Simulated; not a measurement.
**Mo$_{2}$N: single-point calculation**

Mo$_{2}$N (6 atoms in the cell), computed with DFT PBEsol, scalar-relativistic, plane waves, PAW, no spin polarisation.

The structure derives from an entry of the Crystallography Open Database. It belongs to a series of runs on one base structure; here: functional: PBEsol. Figures and captions count atoms from 1; the log counts them from 0 in places.

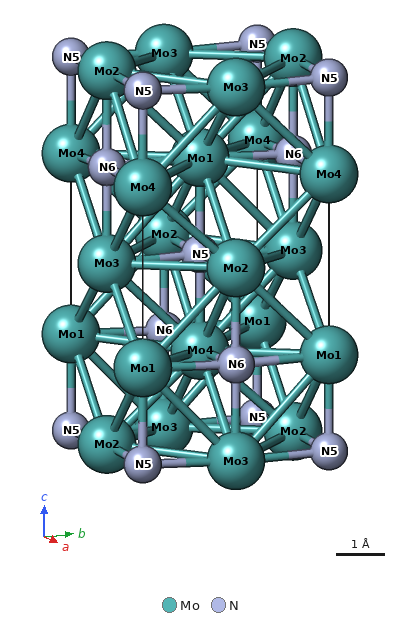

Fig. 1: The input geometry (ball-and-stick view of the cell 2 times as large as that of the calculation, set on its symmetry axes, seen slightly off an axis; atoms are numbered from 1 in the order of the input). An atom can appear more than once, as a periodic image. Near neighbours in the periodic cell (some may lie outside the picture): Mo has 12 Mo at 2.81 to 2.99 Å and 3 N at 2.06 to 2.10 Å; N has 6 Mo at 2.06 to 2.10 Å.

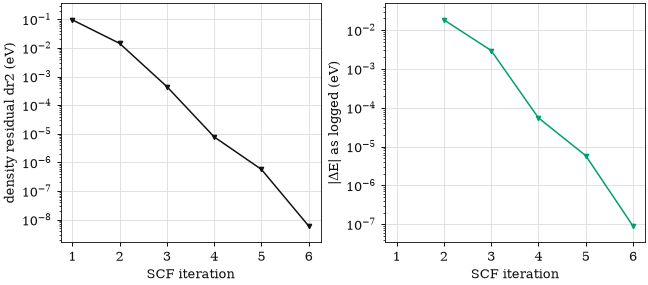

Fig. 2: Convergence of the self-consistent field: density residual dr2 and size of the energy change against the SCF iteration. The residual falls at every step.

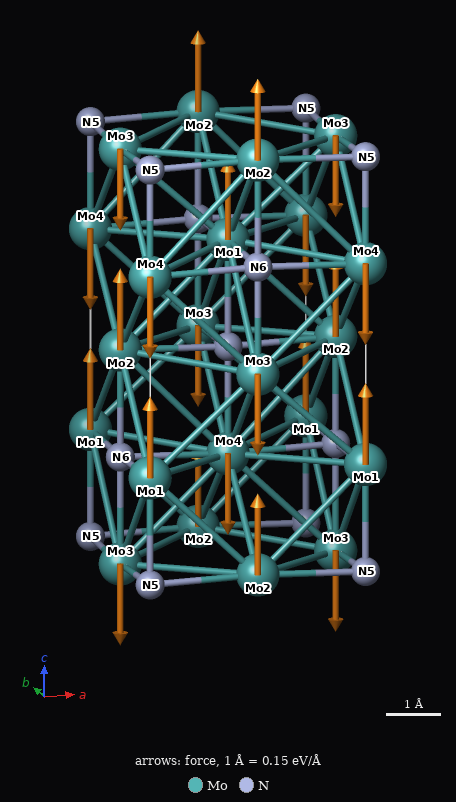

Fig. 3: Forces on the atoms as orange arrows (ball-and-stick view of the cell 2 times as large as that of the calculation, set on its symmetry axes, seen slightly off an axis; atoms are numbered from 1 in the order of the input). The largest act on all 4 Mo atoms (0.24 eV/Å). The geometry is not a stationary point of this energy.

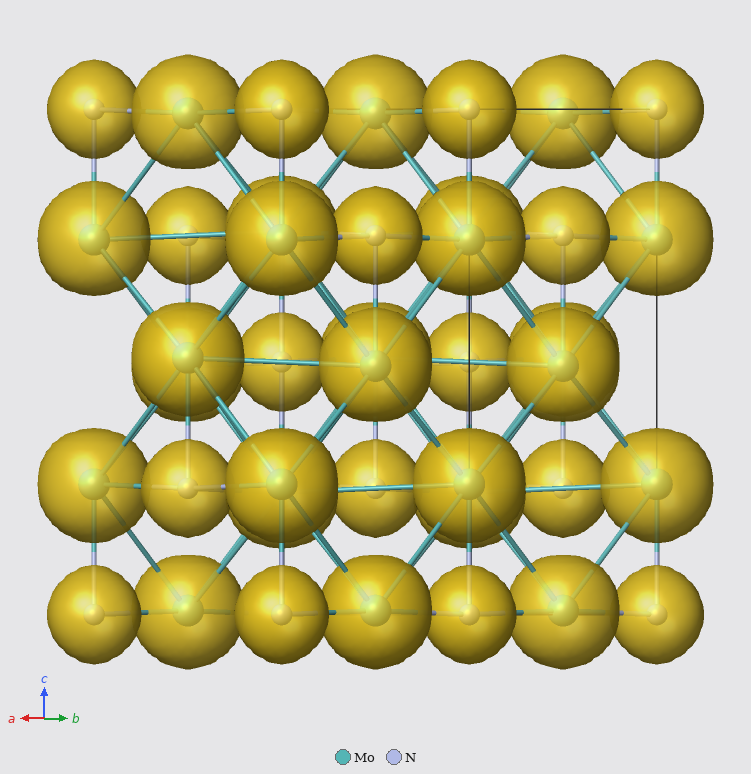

Fig. 4: Isosurface of the valence electron density at 1 e/Å³ (yellow), seen along [110]. Sticks mark near contacts. The outline is the cell set on symmetry axes. At this value the density breaks into separate islands; it holds about 65 % of the electrons treated as valence (semicore included). It is pinched off along the Mo–N (2.06 Å), Mo–Mo (2.81 Å), Mo–Mo (2.90 Å) and Mo–Mo (2.97 Å) contacts. On the grid the lowest density along these lines, outside the cores, is 0.75 e/Å³ (Mo–N, 2.06 Å), 0.35 e/Å³ (Mo–Mo, 2.81 Å), 0.3 e/Å³ (Mo–Mo, 2.90 Å) and 0.28 e/Å³ (Mo–Mo, 2.97 Å). In a PAW calculation such maps are meaningful between the atoms, not at the nuclei.

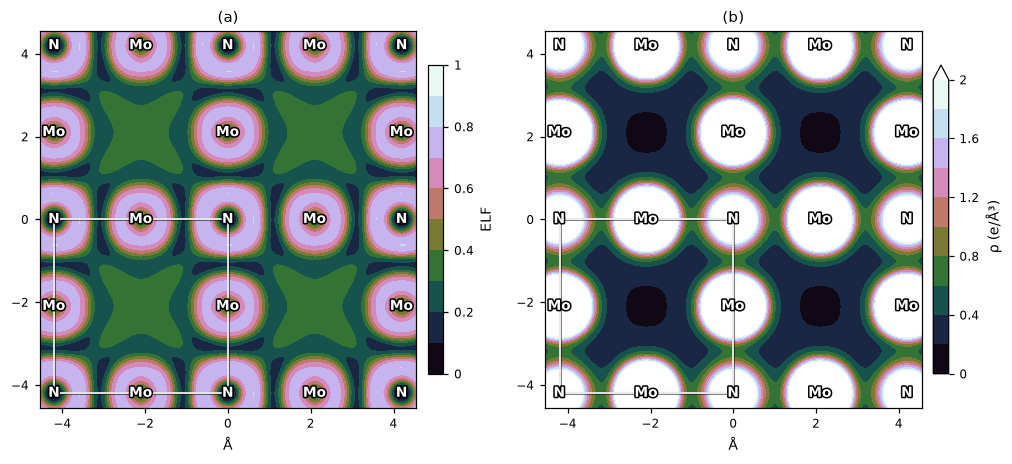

Fig. 5: (a) electron localisation function; (b) valence pseudo-density on the (001) plane of the conventional cell. Atoms in the plane: Mo and N. Mo–Mo (2.97 Å): ρ is about 0.28 e/Å³ halfway; the ELF is about 0.25 at the midpoint; no shared electron pair. Away from the nuclei the density in this plane falls to 0.17 e/Å³ at its lowest. The strong features right at Mo lie inside the PAW spheres (semicore, d or f shells) and say nothing about bonding.

The input that produced these results follows, with the program's output.

The input:
```yaml
crystal:
  lattice:
    - [-2.1, 2.1, 4.0]
    - [2.1, -2.1, 4.0]
    - [2.1, 2.1, -4.0]
  atoms:
    - { symbol: Mo, position: [0.258, 0.258, 0.0] }
    - { symbol: Mo, position: [0.008, 0.508, 0.5] }
    - { symbol: Mo, position: [0.492, 0.992, 0.5] }
    - { symbol: Mo, position: [0.742, 0.742, 0.0] }
    - { symbol: "N", position: [0.0, 0.0, 0.0] }
    - { symbol: "N", position: [0.75, 0.25, 0.5] }
basis:
  ecutwfc: 420
kpoints:
  mp_grid: { grid: [12, 12, 12] }
hamiltonian:
  xc: pbesol
scf:
  occupations: { method: gaussian, width: 0.1 }
output:
  forces: true
  stress: true
  eigenvalues: true
  write_density: true
  write_potential: true
  elf: true
  volumetric_format: npy
```

Run as:
```bash
dft run input.yaml --threads 1 --pin off --max-ram 2560MiB --backend cpu --events-out ev --progress --plain --runs-dir out
```

What the program printed:
```
Engine: dft, aarch64-unknown-linux-gnu
Pseudopotentials: kind: paw
Pseudopotential: Mo, paw, valence charge 14, recommended cutoff 420 eV (normal), Mo.paw
Pseudopotential: N, paw, valence charge 5, recommended cutoff 420 eV (normal), N.paw
Functional definition: PBEsol
  exchange = pbesol_x
  correlation = pbesol_c
Crystal: 6 atoms, lattice volume = 70.560 Å³
Basis set: ecut = 420 eV, 1345 PW (Γ), exchange–correlation on 72×72×72 points (8 copies of the dense FFT grid, shifted against one another)
Bands: 40, of which v1, the nominal top of the filled ones, is band 33 counted from 1 (32 counted from 0)
Symmetry: 16 space group operations
Space group: I41/amd (ITA 141), of the structure as read, at distance tolerance 4.1e-5 Å
k-points: 163 of 1728
Non-local potential: Mo, projectors of the file, l = 0: 3, l = 1: 2, l = 2: 2, l = 3: 1
Non-local potential: N, projectors of the file, l = 0: 2, l = 1: 2, l = 2: 1
PAW form: soft (Blöchl's): semilocal exchange-correlation on the pseudo side does not see the compensation charge
PAW frozen core: Mo, regenerated for the run's functional, and the local potential with it (the file was generated under x = pbe(κ = 0.804, μ = 0.2195149727645171), c = pbe(β = 0.06672455060314922))
PAW frozen core: N, regenerated for the run's functional, and the local potential with it (the file was generated under x = pbe(κ = 0.804, μ = 0.2195149727645171), c = pbe(β = 0.06672455060314922))
PAW one-centre angular grid: Mo, 590 points (default); XC on 64 Gauss nodes
PAW one-centre angular grid: N, 110 points (default); XC on 64 Gauss nodes
Initial density: superposition of atomic densities (neutral atoms: chi_scale 0, normalization atom), corrected by the library's trained network
Initial wavefunctions: pseudopotential atomic-orbital guess
Functional: x = pbesol(κ = 0.804, μ = 0.12345679012345678), c = pbesol(β = 0.046)
SCF iter   1: F=—  HF=-20349.298318 eV  |F-HF|=—  |Δ(HF+E_count)|=         —  Δρ=1.24e-2  dr2=9.57e-2  ethr=1.77e-3  ⟨swp⟩=5.2  Hψ=24141  notcnv=0
preconditioner: auto → Kerker (q_TF=auto, 2.698 Å⁻¹)  [metal: Δε(μ)=0.002 eV  Ē_g=7.187 eV  σ=0.100 eV  W_gap=0.01  n_scr=22 (ndim 8)  ℏωp=25.8 eV  f_vac=0.000  D(μ)=4.10/eV (n_scr^D=36)]
SCF iter   2: F=—  HF=-20349.279901 eV  |F-HF|=—  |Δ(HF+E_count)|=   1.84e-2  Δρ=4.93e-3  dr2=1.44e-2  ethr=1.45e-4  ⟨swp⟩=1.4  Hψ=7926  notcnv=0  defer=4
SCF iter   3: F=—  HF=-20349.276918 eV  |F-HF|=—  |Δ(HF+E_count)|=   2.98e-3  Δρ=1.01e-3  dr2=4.45e-4  ethr=2.18e-5  ⟨swp⟩=2.0  Hψ=8850  notcnv=0  defer=4
SCF iter   4: F=—  HF=-20349.276864 eV  |F-HF|=—  |Δ(HF+E_count)|=   5.49e-5  Δρ=1.35e-4  dr2=7.81e-6  ethr=6.74e-7  ⟨swp⟩=2.0  Hψ=8728  notcnv=0  defer=4
SCF iter   5: F=—  HF=-20349.276858 eV  |F-HF|=—  |Δ(HF+E_count)|=   5.85e-6  Δρ=2.55e-5  dr2=5.71e-7  ethr=1.18e-8  ⟨swp⟩=2.4  Hψ=11027  notcnv=0  defer=4
SCF iter   6: F=-20349.276858 eV  HF=-20349.276858 eV  |F-HF|=1.57e-9  |Δ(HF+E_count)|=   9.00e-8  Δρ=4.04e-6  dr2=6.02e-9  ethr=1.52e-10  ⟨swp⟩=12.4  Hψ=43273  notcnv=0
SCF 1 converged in 6 iterations: F = -20349.276858 eV  dr2 = 6.02e-9
  greatest PAW one-centre occupation: 0.999 electrons in one spin orbital (limit 2), on the Mo atom at site 3 (counted from 0), in its partial waves of l = 0
SCF converged after 6 iterations
Free energy (F): -20349.276858 eV
Harris-Foulkes:  -20349.276858 eV  (|F-HF|=1.57e-9)
Internal energy: -20349.256343 eV  (E = F + TS)
E sigma→0 (E₀):  -20349.266600 eV
Entropy (-TS):   -0.020515 eV (-3.419 meV/atom)
Fermi energy:    21.345727 eV
--- Per-component energies (eV) ---
  E_band       = -136.102608
  E_kinetic    = 2035.743922
  E_local      = -3362.677299  (includes V_loc(G=0)·N_el)
  E_nonlocal   = 668.993199
  E_hartree    = 1105.416525
  E_xc         = -851.989675
  E_vxc        = -1070.471219  (∫ρ·V_xc dr)
  E_paw        = -12820.171084  (= ΣΔE_a)
  E_vpaw       = -618.525564  (= ΣTr[D̂ρ^β])
  E_aug_tail   = 0.000451  (compensation charges beyond the density's cutoff)
  E_ewald      = -7125.465775
  E_core_change = 0.893395  (= ΣΔE_core)
  E_smearing   = -0.020515  (= −TS)
  E_closure    = -0.000000  (closes the sum)
  Σ components = -20349.276858   (vs F -20349.276858, Δ=0.00e0)
--- Forces (eV/Å), atoms counted from 1 ---
  atom   1  Mo    -0.00000000     0.00000000     0.23566927
  atom   2  Mo     0.00000000    -0.00000000     0.23566927
  atom   3  Mo    -0.00000000     0.00000000    -0.23566927
  atom   4  Mo     0.00000000     0.00000000    -0.23566927
  atom   5  N      0.00000000     0.00000000     0.00000000
  atom   6  N      0.00000000    -0.00000000     0.00000000
  max |Σ_I F_I| component: 3.25e-18 eV/Å
--- Stress (GPa, compression-positive) ---
        1.286188       0.000000       0.000000
        0.000000       1.286188      -0.000000
        0.000000       0.000000       1.211260
  P = ⅓ Tr σ = 1.2612 GPa (12.612 kbar)
--- Band table (eV; the first three rows and the last of 163) ---
  k-point 0: bands = ["-40.3076", "-40.0970", "-40.0921", "-40.0625", "-14.9184", "-14.6695", "-14.6695", "-14.6412", "-14.6412", "-14.3794", "-14.3660", "-14.1670", "-14.1670", "-13.9319", "-13.7395", "-13.7395", "3.6402", "4.1585", "14.3381", "15.3394", "15.3394", "15.4806", "15.8086", "15.8356", "15.8356", "16.0131", "16.7649", "19.1548", "19.1548", "19.7368", "20.4844", "20.4844", "20.6783", "20.6783", "21.0441", "21.5942", "23.1216", "23.5542", "23.9585", "24.0443"]
  k-point 1: bands = ["-40.3005", "-40.0999", "-40.0952", "-40.0636", "-14.9005", "-14.7206", "-14.7035", "-14.6433", "-14.6112", "-14.3625", "-14.3344", "-14.1549", "-14.1503", "-13.9458", "-13.7740", "-13.7404", "3.7418", "4.2435", "14.2464", "14.8641", "15.0757", "15.5886", "15.6462", "15.6778", "15.9570", "16.3183", "16.8956", "19.0818", "19.2247", "19.6011", "20.0167", "20.4818", "20.5814", "20.6957", "21.7310", "21.8890", "22.8919", "23.5080", "23.8279", "23.8822"]
  k-point 2: bands = ["-40.2802", "-40.1079", "-40.1036", "-40.0676", "-14.8477", "-14.8303", "-14.8233", "-14.5728", "-14.5307", "-14.3964", "-14.2727", "-14.1060", "-14.1021", "-13.9863", "-13.8577", "-13.7430", "4.0282", "4.4822", "13.9804", "14.1683", "14.5995", "15.0058", "15.2323", "15.4989", "16.3484", "16.8106", "17.3603", "18.9030", "19.4295", "19.4342", "19.5485", "20.1710", "20.8224", "21.0241", "21.9661", "22.3608", "22.4947", "23.1783", "23.7364", "23.8973"]
  k-point 162: bands = ["-40.1880", "-40.1880", "-40.0929", "-40.0929", "-14.9286", "-14.9286", "-14.4731", "-14.4731", "-14.4269", "-14.4269", "-14.3334", "-14.3334", "-14.0283", "-14.0283", "-13.8230", "-13.8230", "3.9591", "3.9591", "14.5856", "14.5856", "15.5376", "15.5376", "16.1837", "16.1837", "16.2913", "16.2913", "17.0937", "17.0937", "17.5330", "17.5330", "21.5145", "21.5145", "21.5289", "21.5289", "21.9739", "21.9739", "23.1913", "23.1913", "24.0113", "24.0113"]
```

Key numbers:

| quantity | value |
| --- | --- |
| outcome | converged |
| space group (tolerance 0.01 Å) | I4₁/amd (141) |
| electrons treated | 66 |
| free energy | −20349.2769 eV |
| Fermi energy | 21.346 eV |
| gap on the k-point mesh | none (metallic) |
| pressure | 1.26 GPa |
| largest force (length of the vector) | 0.236 eV/Å |
| hardware | 1 thread of Arm Neoverse V2, 24 GiB of memory available, shared host |
| wall time | 36 s |
| peak memory | 0.55 GiB |
